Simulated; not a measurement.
## C6O3S3W: single-point calculation

The run: single-point calculation of C6O3S3W (fac-W(CS)3(CO)3), multiplicity 3. Method and program: UKS PBE0-D4/def2-TZVP.

The geometry comes from this level: PBE-D4/def2-SVP.

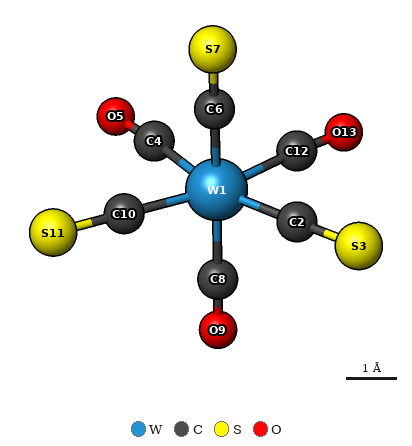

Figure 1. The structure as given in the input (ball-and-stick view, seen at a tilt; atoms are numbered from 1 in the order of the input). Sticks mark near contacts.

**The input**
```yaml
crystal:
  periodic: [false, false, false]
  atoms:
    - {symbol: W, position_ang: [-0.025128, 0.076433, 0.077733]}
    - {symbol: C, position_ang: [-0.015708, -0.444908, 2.049107]}
    - {symbol: S, position_ang: [0.017532, -0.840811, 3.574931]}
    - {symbol: C, position_ang: [0.010372, -0.006314, -2.070011]}
    - {symbol: O, position_ang: [0.052489, 0.079039, -3.222052]}
    - {symbol: C, position_ang: [2.002685, 0.151518, 0.145778]}
    - {symbol: S, position_ang: [3.557071, 0.258368, 0.253269]}
    - {symbol: C, position_ang: [-2.126236, 0.158198, 0.175890]}
    - {symbol: O, position_ang: [-3.275901, 0.238696, 0.264385]}
    - {symbol: C, position_ang: [-0.054020, 2.046207, -0.449541]}
    - {symbol: S, position_ang: [-0.062468, 3.576077, -0.832521]}
    - {symbol: C, position_ang: [-0.040950, -2.069480, -0.020612]}
    - {symbol: O, position_ang: [-0.039737, -3.223022, 0.053644]}
basis:
  gaussian: {orbitals: def2-TZVP, initial_orbitals: start.molden}
magnetization: {spin_polarized: true, initial_magnetization: 2}
hamiltonian: {xc: pbe0, dispersion: d4}
scf: {omitted_lower_state_checks: [starts]}
output: {orbitals: {seedname: orbitals}}
```

Machine: 4 threads of Arm Neoverse V2, 23 GiB of memory available, shared host.

Launch command:
```bash
dft run in.yaml --threads 4 --pin off --events-out ev --progress --plain --max-ram 6963MiB
```

**Output**
```
Functional definition: PBE0
  name "PBE0"
  cite "Adamo & Barone, J. Chem. Phys. 110, 6158 (1999) doi:10.1063/1.478522"
  cite "Perdew, Burke & Ernzerhof, Phys. Rev. Lett. 77, 3865 (1996) doi:10.1103/PhysRevLett.77.3865"
  parent pbe
  parameter a = 0.25
  parameter kappa = 0.804
  parameter beta = 0.06672455060314922
  exchange = (1 - a)*pbe_x(kappa = kappa, mu = beta*pi^2/3) + a*exact_x
  correlation = pbe_c(beta = beta)
these checks for a lower state are left out or cut short: starts
2746 factors; their error is unknown
the host lacks memory for fits, so the integrals are decomposed
2826 factors; integrals over basis functions are off by at most 1.2e-3 eV
mean field evaluation 1: about -46663.3979 eV, gradient 1.8e2 eV
mean field evaluation 2: about -46672.6782 eV, gradient 8.6e0 eV
mean field evaluation 4: about -46673.3558 eV, gradient 6.9e-1 eV
mean field evaluation 8: about -46673.3622 eV, gradient 1.3e-4 eV
mean field -46673.36218885 eV, -1715.2144240990 hartree, gradient 2.5e-5 eV, S^2 2.008219; 0 other end points of the search recorded, 0 dependent functions left out
reference -46673.36222794 eV, -1715.2144255355 hartree; 62, 60 occupied and 368, 370 virtual orbitals, 2826 factors
Total energy: -46673.98742681 eV, -1715.2374011703 hartree
Checks for a lower state left out: starts
```

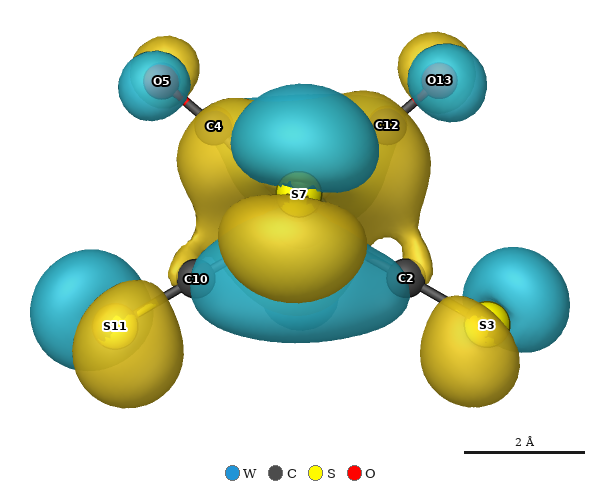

Figure 2. The HOMO−1 (α) at ±0.05 Å⁻³ᐟ² (yellow and cyan are the two phases), seen from the side. By Hirshfeld shares it lies mainly on W1 (40 %), S7 (15 %) and S11 (10 %). Its energy is −7.05 eV.

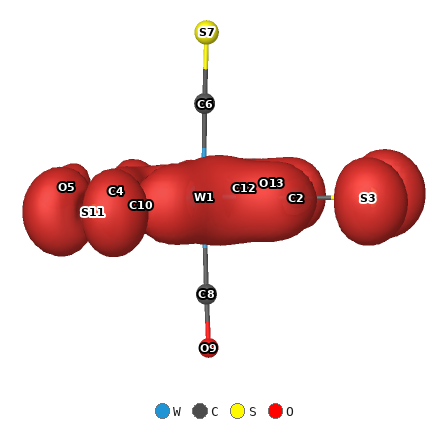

Figure 3. Isosurfaces of the spin density (α minus β) at +0.02 (red) and −0.02 e/Å³ (blue), seen at an oblique angle. The unpaired spin (2 electrons) lies mostly on W1 (about 0.4), S11 (about 0.4), S3 (about 0.4), C2 (about 0.3) and C10 (about 0.3), in electrons by Hirshfeld's partition. Only one sign reaches the isovalue.

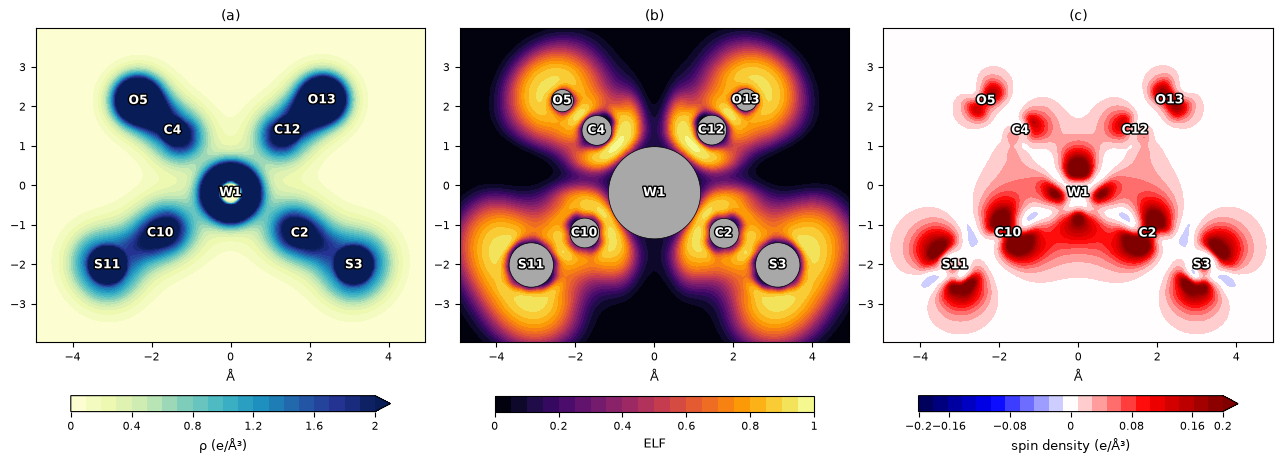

Figure 4. (a) electron density; (b) electron localisation function; (c) spin density (α minus β) on the plane of atoms C2, W1 and C12. Grey discs, where drawn, cover atomic cores. Atoms in the plane: W, C, S and O. C–S (1.58 Å): ρ at the midpoint is about 1.8 e/Å³; the ELF peaks at about 0.90 between the atoms (a shared electron pair). C–W (2.04 Å): ρ at the midpoint is about 0.87 e/Å³; the ELF peaks at about 0.90 in the valence shell of C, 0.7 Å from its nucleus, and is about 0.30 at the midpoint. C–W (2.15 Å): ρ at the midpoint is about 0.65 e/Å³; the ELF peaks at about 0.95 in the valence shell of C, 0.6 Å from its nucleus, and is about 0.25 at the midpoint. The unpaired spin (2 electrons) lies mostly on W1 (about 0.4), S11 (about 0.4), S3 (about 0.4), C2 (about 0.3) and C10 (about 0.3), in electrons by Hirshfeld's partition.

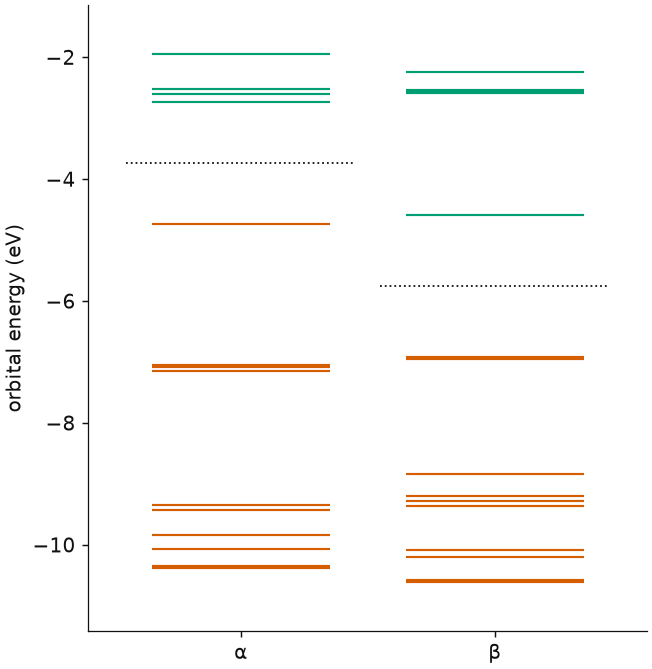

Figure 5. Orbital energies near the frontier for α and β spins; the dotted line parts filled from empty levels, and levels within 0.02 eV of each other stand side by side. α: highest filled −4.74 eV, lowest empty −2.74 eV, 2.00 eV apart; β: highest filled −6.92 eV, lowest empty −4.59 eV, 2.33 eV apart.

**Summary**

| quantity | value |
| --- | --- |
| outcome | converged |
| total energy | −46673.9874 eV |
| mean-field energy | −46673.3622 eV |
| dispersion energy | −0.6252 eV |
| ⟨S²⟩ | 2.008 |
| SCF solution under orbital rotations | stable |
| HOMO (either spin) | −4.74 eV |
| LUMO (either spin) | −4.59 eV |
| wall time | 44 s (CPU time 2.8 min) |
| peak memory | 2.8 GiB |
